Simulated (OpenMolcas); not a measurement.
# Nd²⁺ among point charges: CASSCF levels and susceptibility

How does a field of 8 point charges split the states of Nd²⁺, and what χT follows?

The numbers are computed with OpenMolcas 26.06 (state-averaged CASSCF, spin-orbit coupling by RASSI with atomic mean-field integrals), except any that are marked as measured or tabulated.

1 further run of the same task is left out (it didn't finish).

## Step 1: Starting point

- Species: Nd²⁺ (neodymium, Z = 60, 58 electrons)
- Basis: ANO-RCC-VTZP [8s7p5d3f2g1h], 104 functions
- Scalar Hamiltonian: DKH2, point nucleus
- Inactive shells: 1s 2s 2p 3s 3p 3d 4s 4p 4d 5s 5p
- Active space: 4 electrons in 7 orbitals (4f)
- Some configurations of this space: 4f4
- Orbitals: optimised for the highest spin of each parity, averaged over all roots

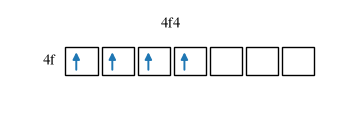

Occupation of the outer shells (arrows by Hund's rule).

The ion sits among 8 point charges of -2 e arranged as a hexagonal bipyramid (D6h), 2.6 Å from the ion, with the axial distance 2.756 Å. The active orbitals were held to one l.

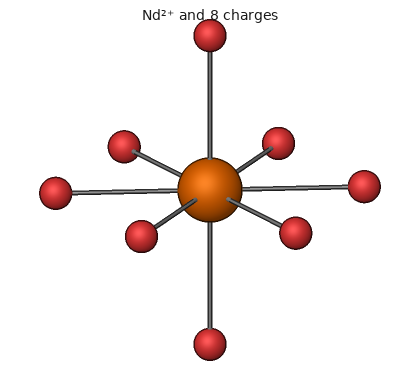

The ion and the point charges (red).

The work runs as a chain of OpenMolcas steps in one folder; each step below is one input file. Labels, J, g values, rates, χT and fits are worked out afterwards by a script from the matrices that RASSI stores. The input lists half of the charges; inversion (Group=XYZ) makes the rest.

## Step 2: GATEWAY and SEWARD: basis and integrals

Contents of a.inp:

```
&GATEWAY
Coord
1

Nd 0.0 0.0 0.0
Basis=ANO-RCC-VTZP
Group=XYZ
NoMove
AngMom=0.0 0.0 0.0
AMFI
XField
4 Angstrom 0
2.600000 0.000000 0.000000 -2.000000
1.300000 2.251666 0.000000 -2.000000
1.300000 -2.251666 0.000000 -2.000000
0.000000 0.000000 2.756000 -2.000000
&SEWARD
```

Run with:

```
OMP_NUM_THREADS=1 MOLCAS_MEM=2252 MOLCAS_PROJECT=a pymolcas a.inp > a.log
```

The log of the run:

```text
Basis set label: ND.ANO-RCC...8S7P5D3F2G1H.

      Electronic valence basis set:
      ------------------
      Associated Effective Charge  60.000000 au
      Associated Actual Charge     60.000000 au
      Nuclear Model: Point charge

      Shell  nPrim  nBasis  Cartesian Spherical Contaminant
         s      25       8        X
         p      22       7        X
         d      15       5                 X
         f      11       3                 X
         g       4       2                 X
         h       2       1                 X
                  Relativistic Douglas-Kroll-Hess integrals:
                    - DKH order of Hamiltonian: 2
                    - DKH order of Properties : 0
                  Atomic mean-field integrals
```

## Step 3: Reference wave functions, quintets of even parity, 35 roots

Contents of a.inp:

```
&RASSCF
FileOrb=start.orb
Symmetry=1
Spin=5
nActEl=4 0 0
Inactive=15 12
Ras2=0 7
CIRoot=35 35 1
SDav=35
CIMx=300
Iter=120 100
PrWF=0.3
OrbListing=Nothing
MaxOrb=0
SupSym
0
1
21 13 14 15 16 17 18 19 29 30 31 32 33 34 35 36 37 38 39 40 41 42
>>> COPY $Project.JobIph JOB001
```

Run with:

```
OMP_NUM_THREADS=1 MOLCAS_MEM=2252 MOLCAS_PROJECT=a pymolcas a.inp > a.log
```

start.orb holds the contracted functions of the basis, ordered by shell, or the orbitals of the step before.

The log of the run:

```text
Wave function specifications:
      -----------------------------

      Number of closed shell electrons          54
      Number of electrons in active shells       4
      Max number of holes in RAS1 space          0
      Max nr of electrons in RAS3 space          0
      Number of inactive orbitals               27
      Number of active orbitals                  7
      Number of secondary orbitals              70
      Spin quantum number                      2.0
      State symmetry                             1
Orbital specifications:
      -----------------------

      Symmetry species                           1   2
                                                ag  au
      Frozen orbitals                            0   0
      Inactive orbitals                         15  12
      Active orbitals                            0   7
      RAS1 orbitals                              0   0
      RAS2 orbitals                              0   7
      RAS3 orbitals                              0   0
      Secondary orbitals                        36  34
      Deleted orbitals                           0   0
      Number of basis functions                 51  53
      Number of CSFs                            35
      Number of root(s) required                35
      Iter CI   SX   CI       RASSCF       Energy    max ROT     max BLB   max BLB  Level Ln srch  Step   QN
          iter iter root      energy       change     param      element    value   shift minimum  type update
 Nr of preliminary CI iterations:   1
      Total energies have been shifted. Add                -9000.00 au
        1   1   27    0  -621.82041739    0.00E+00  -8.12E-01*  15  18 1 -7.10E-02*  0.00   0.00    SX    NO
        2   1   19    0  -621.84286419   -2.24E-02* -1.65E-01*  15  18 1  1.07E-01*  0.00   0.00    SX    NO
        3   1   22    0  -621.86977759   -2.69E-02* -1.96E-01*  11  24 2 -1.28E-01*  0.00   0.00    SX    NO
        4   1   14    0  -621.71402822    1.56E-01* -1.86E-01*  10  23 2  3.29E-01*  0.00   0.00    SX    NO
        5   1   21    0  -621.80983427   -9.58E-02* -9.34E-02   11  24 2 -2.41E-01*  0.00   0.56    SX   YES
        6   1   19    0  -621.90691278   -9.71E-02* -3.88E-02   12  25 2  3.61E-02*  0.00   0.91    QN   YES
        7   1   18    0  -621.91320900   -6.30E-03* -2.75E-02   11  24 2 -1.95E-02*  0.00   0.95    QN   YES
        8   1   18    0  -621.91469284   -1.48E-03* -4.00E-02   12  28 2  1.57E-02*  0.00   1.00    QN   YES
        9   1   18    0  -621.91601046   -1.32E-03*  5.33E-02   12  28 2  1.41E-02*  0.00   1.69    QN   YES
       10   1   18    0  -621.91691263   -9.02E-04*  7.00E-03   10  23 2  1.37E-02*  0.00   1.02    QN   YES
       11   1   16    0  -621.91721279   -3.00E-04* -6.08E-03   18  41 2  1.79E-03*  0.00   1.09    QN   YES
       12   1   15    0  -621.91723257   -1.98E-05*  6.91E-04   12  28 2 -2.44E-04*  0.00   0.93    QN   YES
       13   1   12    0  -621.91723291   -3.41E-07*  8.39E-05   17  40 2 -4.15E-05   0.00   0.89    QN   YES
       14   1   11    0  -621.91723292   -1.77E-08*  5.94E-05   11  24 2 -2.06E-05   0.00   0.84    QN   YES
       15   1    9    0  -621.91723293   -6.18E-09   5.24E-04   10  23 2  2.53E-05   0.00   2.50    QN   YES
      Convergence after 15 iterations
       16   1    9    0  -621.91723302   -8.79E-08*  5.24E-04   10  23 2  1.46E-04*  0.00   2.50    QN   YES
      Natural orbitals and occupation numbers for root  1
      sym 2:   0.841405   0.741791   0.366629   0.796781   0.220324   0.416794   0.616275
      Natural orbitals and occupation numbers for root  2
      sym 2:   0.862736   0.708950   0.602982   0.428315   0.397018   0.790619   0.209381
      Natural orbitals and occupation numbers for root  3
      sym 2:   0.999949   0.086722   0.204558   0.913278   0.207100   0.792900   0.795493
::    RASSCF root number  1 Total energy:  -9621.98098465
::    RASSCF root number  2 Total energy:  -9621.98097393
::    RASSCF root number  3 Total energy:  -9621.98096246
::    RASSCF root number  4 Total energy:  -9621.98047122
::    RASSCF root number  5 Total energy:  -9621.98046989
::    RASSCF root number  6 Total energy:  -9621.98006443
::    RASSCF root number  7 Total energy:  -9621.97973901
::    RASSCF root number  8 Total energy:  -9621.97972876
::    RASSCF root number  9 Total energy:  -9621.97926668
::    RASSCF root number 10 Total energy:  -9621.97926384
::    RASSCF root number 11 Total energy:  -9621.97924377
::    RASSCF root number 12 Total energy:  -9621.97890186
::    RASSCF root number 13 Total energy:  -9621.97875778
::    RASSCF root number 14 Total energy:  -9621.91825165
::    RASSCF root number 15 Total energy:  -9621.91825054
::    RASSCF root number 16 Total energy:  -9621.91750896
::    RASSCF root number 17 Total energy:  -9621.91734328
::    RASSCF root number 18 Total energy:  -9621.91707113
::    RASSCF root number 19 Total energy:  -9621.91682150
::    RASSCF root number 20 Total energy:  -9621.91678733
::    RASSCF root number 21 Total energy:  -9621.91604895
::    RASSCF root number 22 Total energy:  -9621.88317224
::    RASSCF root number 23 Total energy:  -9621.88317206
::    RASSCF root number 24 Total energy:  -9621.88247646
::    RASSCF root number 25 Total energy:  -9621.88188317
::    RASSCF root number 26 Total energy:  -9621.88187839
::    RASSCF root number 27 Total energy:  -9621.88034409
::    RASSCF root number 28 Total energy:  -9621.88034401
::    RASSCF root number 29 Total energy:  -9621.87991533
::    RASSCF root number 30 Total energy:  -9621.87935903
```

## Step 4: Reference wave functions, triplets of even parity, 162 roots

Contents of a.inp:

```
&RASSCF
FileOrb=start.orb
Symmetry=1
Spin=3
nActEl=4 0 0
Inactive=15 12
Ras2=0 7
CIRoot=162 162 1
SDav=210
CIMx=300
Iter=120 100
PrWF=0.3
OrbListing=Nothing
MaxOrb=0
CIOnly
SupSym
0
1
21 13 14 15 16 17 18 19 29 30 31 32 33 34 35 36 37 38 39 40 41 42
>>> COPY $Project.JobIph JOB002
```

The log of the run:

```text
Wave function specifications:
      -----------------------------

      Number of closed shell electrons          54
      Number of electrons in active shells       4
      Max number of holes in RAS1 space          0
      Max nr of electrons in RAS3 space          0
      Number of inactive orbitals               27
      Number of active orbitals                  7
      Number of secondary orbitals              70
      Spin quantum number                      1.0
      State symmetry                             1
Orbital specifications:
      -----------------------

      Symmetry species                           1   2
                                                ag  au
      Frozen orbitals                            0   0
      Inactive orbitals                         15  12
      Active orbitals                            0   7
      RAS1 orbitals                              0   0
      RAS2 orbitals                              0   7
      RAS3 orbitals                              0   0
      Secondary orbitals                        36  34
      Deleted orbitals                           0   0
      Number of basis functions                 51  53
      Number of CSFs                           210
      Number of root(s) required               162
      Iter CI   SX   CI       RASSCF       Energy    max ROT     max BLB   max BLB  Level Ln srch  Step   QN
          iter iter root      energy       change     param      element    value   shift minimum  type update
 Nr of preliminary CI iterations:   1
        1   1    0    0 -9621.83242197    0.00E+00   0.00E+00   15  31 2 -6.01E-03*  0.00   0.00    SX    NO
      Natural orbitals and occupation numbers for root  1
      sym 2:   0.602252   0.606399   0.532951   0.555034   0.532452   0.602356   0.568555
      Natural orbitals and occupation numbers for root  2
      sym 2:   0.602305   0.606249   0.532906   0.555070   0.532458   0.602293   0.568719
      Natural orbitals and occupation numbers for root  3
      sym 2:   0.627468   0.581724   0.581399   0.510705   0.534619   0.582302   0.581784
::    RASSCF root number  1 Total energy:  -9621.90593659
::    RASSCF root number  2 Total energy:  -9621.90593653
::    RASSCF root number  3 Total energy:  -9621.90572693
::    RASSCF root number  4 Total energy:  -9621.90571258
::    RASSCF root number  5 Total energy:  -9621.90558844
::    RASSCF root number  6 Total energy:  -9621.90558840
::    RASSCF root number  7 Total energy:  -9621.90554951
::    RASSCF root number  8 Total energy:  -9621.90553442
::    RASSCF root number  9 Total energy:  -9621.90552968
::    RASSCF root number 10 Total energy:  -9621.90552292
::    RASSCF root number 11 Total energy:  -9621.90551842
::    RASSCF root number 12 Total energy:  -9621.90550241
::    RASSCF root number 13 Total energy:  -9621.90547084
::    RASSCF root number 14 Total energy:  -9621.90546586
::    RASSCF root number 15 Total energy:  -9621.90542883
::    RASSCF root number 16 Total energy:  -9621.88611244
::    RASSCF root number 17 Total energy:  -9621.88610802
::    RASSCF root number 18 Total energy:  -9621.88604718
::    RASSCF root number 19 Total energy:  -9621.88578156
::    RASSCF root number 20 Total energy:  -9621.88516382
::    RASSCF root number 21 Total energy:  -9621.88515965
::    RASSCF root number 22 Total energy:  -9621.88426021
::    RASSCF root number 23 Total energy:  -9621.88423173
::    RASSCF root number 24 Total energy:  -9621.88385899
::    RASSCF root number 25 Total energy:  -9621.88385761
::    RASSCF root number 26 Total energy:  -9621.88377526
::    RASSCF root number 27 Total energy:  -9621.87785138
::    RASSCF root number 28 Total energy:  -9621.87780412
::    RASSCF root number 29 Total energy:  -9621.87780126
::    RASSCF root number 30 Total energy:  -9621.87773213
```

CIOnly: the orbitals of an earlier block are kept, and only the CI is solved.

## Step 5: CASSCF: singlets of even parity, 162 roots

Contents of a.inp:

```
&RASSCF
FileOrb=start.orb
Symmetry=1
Spin=1
nActEl=4 0 0
Inactive=15 12
Ras2=0 7
CIRoot=162 162 1
SDav=196
CIMx=300
Iter=120 100
PrWF=0.3
OrbListing=Nothing
MaxOrb=0
CIOnly
SupSym
0
1
21 13 14 15 16 17 18 19 29 30 31 32 33 34 35 36 37 38 39 40 41 42
>>> COPY $Project.JobIph JOB003
```

The log of the run:

```text
Wave function specifications:
      -----------------------------

      Number of closed shell electrons          54
      Number of electrons in active shells       4
      Max number of holes in RAS1 space          0
      Max nr of electrons in RAS3 space          0
      Number of inactive orbitals               27
      Number of active orbitals                  7
      Number of secondary orbitals              70
      Spin quantum number                      0.0
      State symmetry                             1
Orbital specifications:
      -----------------------

      Symmetry species                           1   2
                                                ag  au
      Frozen orbitals                            0   0
      Inactive orbitals                         15  12
      Active orbitals                            0   7
      RAS1 orbitals                              0   0
      RAS2 orbitals                              0   7
      RAS3 orbitals                              0   0
      Secondary orbitals                        36  34
      Deleted orbitals                           0   0
      Number of basis functions                 51  53
      Number of CSFs                           196
      Number of root(s) required               162
      Iter CI   SX   CI       RASSCF       Energy    max ROT     max BLB   max BLB  Level Ln srch  Step   QN
          iter iter root      energy       change     param      element    value   shift minimum  type update
 Nr of preliminary CI iterations:   1
        1   1    0    0 -9621.76939462    0.00E+00   0.00E+00   15  31 2 -1.03E-02*  0.00   0.00    SX    NO
      Natural orbitals and occupation numbers for root  1
      sym 2:   0.818066   0.705506   0.670678   0.145878   0.586117   0.500711   0.573044
      Natural orbitals and occupation numbers for root  2
      sym 2:   0.809603   0.507507   0.644432   0.141452   0.715751   0.562513   0.618743
      Natural orbitals and occupation numbers for root  3
      sym 2:   0.805551   0.730028   0.432952   0.645938   0.195139   0.821297   0.369095
::    RASSCF root number  1 Total energy:  -9621.86060105
::    RASSCF root number  2 Total energy:  -9621.86059986
::    RASSCF root number  3 Total energy:  -9621.86052558
::    RASSCF root number  4 Total energy:  -9621.86051533
::    RASSCF root number  5 Total energy:  -9621.86050956
::    RASSCF root number  6 Total energy:  -9621.86032738
::    RASSCF root number  7 Total energy:  -9621.86032544
::    RASSCF root number  8 Total energy:  -9621.86032402
::    RASSCF root number  9 Total energy:  -9621.86031554
::    RASSCF root number 10 Total energy:  -9621.86029205
::    RASSCF root number 11 Total energy:  -9621.86028615
::    RASSCF root number 12 Total energy:  -9621.85977558
::    RASSCF root number 13 Total energy:  -9621.85969976
::    RASSCF root number 14 Total energy:  -9621.85967746
::    RASSCF root number 15 Total energy:  -9621.85955455
::    RASSCF root number 16 Total energy:  -9621.85952411
::    RASSCF root number 17 Total energy:  -9621.85947290
::    RASSCF root number 18 Total energy:  -9621.84748690
::    RASSCF root number 19 Total energy:  -9621.84676436
::    RASSCF root number 20 Total energy:  -9621.84676322
::    RASSCF root number 21 Total energy:  -9621.84602901
::    RASSCF root number 22 Total energy:  -9621.84601931
::    RASSCF root number 23 Total energy:  -9621.83840835
::    RASSCF root number 24 Total energy:  -9621.83808235
::    RASSCF root number 25 Total energy:  -9621.83715246
::    RASSCF root number 26 Total energy:  -9621.83715111
::    RASSCF root number 27 Total energy:  -9621.83517448
::    RASSCF root number 28 Total energy:  -9621.83513862
::    RASSCF root number 29 Total energy:  -9621.83440452
::    RASSCF root number 30 Total energy:  -9621.83440378
```

CIOnly: the orbitals of an earlier block are kept, and only the CI is solved.

[end of part 1 of 2]

The OpenMolcas run behind this needed 61 s of wall time on one thread of Arm Neoverse V2. The host was shared with other jobs, which can slow a run.
